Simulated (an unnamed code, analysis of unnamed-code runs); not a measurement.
# Monovacancy in Ni: vacancy formation against experiment, part 2 of 2

Subject: monovacancy in Ni. Wanted: its vacancy formation, in one set-up (PBE, 64-site cell, PBE lattice, 350 eV, k: 3x3x3 Gamma-centred). The model is a cell of 64 host atoms with 1 Ni taken out. The formation energy is the energy of the cell with the vacancy less that of the same number of atoms in the perfect cell. This set-up takes another basis size than the usual one.

unnamed code; PBE, 64-site cell, PBE lattice, 350 eV, k: 3x3x3 Gamma-centred.

So far: The structure; Relaxation, charge 0.

**2. Relaxation, charge 0 (continued)**

Level of this step: plane-wave PAW DFT, PBE; relaxation of all atoms of a defect supercell (unnamed code).

Relaxation path:

```
step  energy less that of the first step (eV)  largest force component (eV/Å)
   1                                   0.0000                          0.1502
   2                                  -0.0240                          0.1028
   3                                  -0.0427                          0.0052
   4                                  -0.0427                          0.0052
```

Forces are held to the 48 operations that the run works with; a distortion that breaks them can't arise in this run.

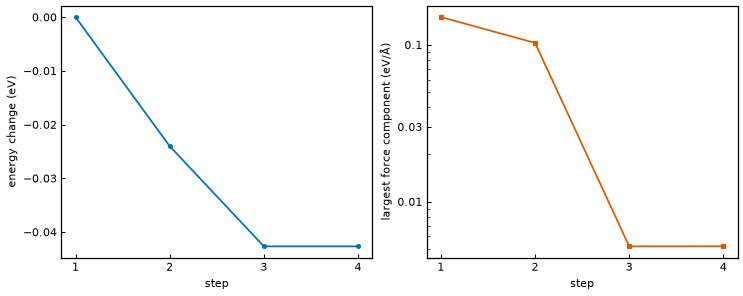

Energy and largest force along the relaxation.

The atoms that moved most (Å):

```
atom      dx      dy      dz  length
Ni28  -0.019   0.000   0.019   0.027
Ni40   0.000  -0.019   0.019   0.027
Ni39   0.019   0.000   0.019   0.027
Ni27   0.000   0.019   0.019   0.027
Ni42   0.019   0.019   0.000   0.027
Ni45   0.000   0.019  -0.019   0.027
Ni58   0.000  -0.019  -0.019   0.027
Ni46  -0.019   0.000  -0.019   0.027
```

The atoms nearest to the centre after the run:

```
atom  distance (Å)
Ni28         2.462
Ni40         2.462
Ni39         2.462
Ni27         2.462
Ni42         2.462
Ni46         2.462
Ni58         2.462
Ni31         2.462
Ni57         2.462
Ni54         2.462
Ni45         2.462
Ni43         2.462
```

This step gave:

* free energy: -367899.9284 eV
* smearing term TS: -0.01768 eV
* total moment: 44.53 μB
* integral of the absolute spin density: 50.74 μB
* spin contamination: 0.5309

The relaxation ends 0.7 meV an atom lower, with a largest force component of 0.0052 eV/Å.

**3. Defect-free supercell**

The perfect cell is run with the same cutoff and k-points as the defect cell, so that sampling errors largely cancel in the difference.

This step: plane-wave PAW DFT, PBE; single point of the defect-free supercell.

System of this step: The cell holds 64 atoms: 64 Ni. Cell: a = 9.958 Å, b = 9.958 Å, c = 9.958 Å, α = 60.0°, β = 60.0°, γ = 60.0°.

File host/input.yaml:

```yaml
crystal:
  lattice:
    - [0.0, 7.0410975512, 7.0410975512]
    - [7.0410975512, 0.0, 7.0410975512]
    - [7.0410975512, 7.0410975512, 0.0]
  atoms:
    - { symbol: Ni, position: [0.0, 0.0, 0.0], spin: 0.7 }
    - { symbol: Ni, position: [0.0, 0.0, 0.25], spin: 0.7 }
    - { symbol: Ni, position: [0.0, 0.0, 0.5], spin: 0.7 }
    - { symbol: Ni, position: [0.0, 0.0, 0.75], spin: 0.7 }
    - { symbol: Ni, position: [0.0, 0.25, 0.0], spin: 0.7 }
    - { symbol: Ni, position: [0.0, 0.25, 0.25], spin: 0.7 }
    - { symbol: Ni, position: [0.0, 0.25, 0.5], spin: 0.7 }
    - { symbol: Ni, position: [0.0, 0.25, 0.75], spin: 0.7 }
[... 50 atom lines left out ...]
    - { symbol: Ni, position: [0.75, 0.5, 0.5], spin: 0.7 }
    - { symbol: Ni, position: [0.75, 0.5, 0.75], spin: 0.7 }
    - { symbol: Ni, position: [0.75, 0.75, 0.0], spin: 0.7 }
    - { symbol: Ni, position: [0.75, 0.75, 0.25], spin: 0.7 }
    - { symbol: Ni, position: [0.75, 0.75, 0.5], spin: 0.7 }
    - { symbol: Ni, position: [0.75, 0.75, 0.75], spin: 0.7 }
magnetization:
  spin_polarized: true
basis:
  ecutwfc: 350
  xc_grid: 2
hamiltonian:
  xc: pbe
kpoints:
  mp_grid: { grid: [3, 3, 3] }
scf:
  occupations: { method: methfessel_paxton, width: 0.1 }
  max_iter: 120
output:
  forces: true
```

On the command line:

```console
> dft run input.yaml --threads 4 --pin off --max-ram 14131MiB --backend cpu --events-out ev --progress --plain --runs-dir out
```

Numbers of over 12 decimals in the logs are rounded to 6 here.

Log:

```text
[...]
Crystal: 64 atoms, lattice volume = 698.154 Å³
Basis set: ecut = 350 eV, 10417 PW (Γ), exchange–correlation on 128×128×128 points (8 copies of the dense FFT grid, shifted against one another)
Bands: 719, of which v1, the nominal top of the filled ones, is band 576 counted from 1 (575 counted from 0)
Symmetry: 3072 space group operations
[...]
k-points: 4 of 27
[...]
Starting moments: Σ|m| = 44.8 μB on 64 of 64 sites
[...]
SCF iter  14: F=-373741.144798 eV  HF=-373741.144798 eV  |F-HF|=4.13e-9  |Δ(HF+E_count)|=   3.34e-8  S|Δr|=    0.00e0  Δρ=2.23e-6 (↑9.43e-7 ↓2.23e-6)  dr2=3.16e-8  dr2_m=5.40e-9  M=44.935 μB ∫|m|=51.146 μB  ethr=8.68e-12  ⟨swp⟩=2.4  Hψ=16662  notcnv=0
SCF 1 converged in 14 iterations: F = -373741.144798 eV  dr2 = 3.16e-8
[...]
this state was not tested for a lower state beside it, because cold or Methfessel-Paxton smearing, or corrected tetrahedra, fill the levels in a way that the test cannot read (fill_not_monotonic; see scf.lower_state_search)
SCF converged after 14 iterations
Magnetization: 44.9346 μB (598.4673 up, 553.5327 down)
Absolute magnetization: 51.2008 μB (∫|ρ↑−ρ↓|, with the PAW one-centre terms)
[...]
Per-site moments (μB) at R_I (Å): [(0.743533, 1.026879), (0.743533, 1.026879), (0.743533, 1.026879), [... 61 left out ...]
Free energy (F): -373741.144798 eV
[...]
Internal energy: -373741.160254 eV  (E = F + TS)
E sigma→0 (E₀):  -373741.148662 eV
Entropy (-TS):   0.015456 eV (0.241 meV/atom)
Fermi energy:    18.124383 eV
[...]
```

It took 4.6 min on 4 threads of Arm Neoverse V1, shared host; peak memory 6.8 GiB.

Numbers from this step:

```yaml
free_energy: -373741.1448 eV
smearing_term_ts: -0.01546 eV
total_moment: 44.93 μB
integral_of_the_absolute_spin_density: 51.20 μB
spin_contamination: 0.5255
```

The cell carries a net spin moment of 44.93 μB and an absolute one of 51.20 μB.

**4. Outcome**

- energy gained by relaxing the atoms: 0.04 eV
- vacancy formation energy at fixed volume, 0 K: 1.51 eV
- moment of the cell: 44.5 μB
- time of the whole chain: 20 min on 4 threads

In words: Vacancy formation energy: computed 1.51 eV, measured 1.6 eV; 0.09 eV below the measurement. The calculation is for 0 K; measured enthalpies come from near the melting point and hold vibrational and anharmonic parts. Semilocal functionals misjudge the energy of a vacancy's internal surface; LDA and PBEsol usually give larger values than PBE. Limits: the cell was relaxed at this lower cutoff, where the basis error moves the lattice constant.

[Logs are printed without paths, hosts, clocks, repeated set-up lines and the standing remarks that a program may print on its own settings, such as how far it seeks lower states.]

[Hosts, paths, dates, database ids (printed as entryN), source tags and the programs' standing remarks are cut or masked in the printed files.]

[For some hosts the program warned that the k-mesh of the response run may be too coarse for force constants and the static dielectric constant; such warnings are not shown here.]
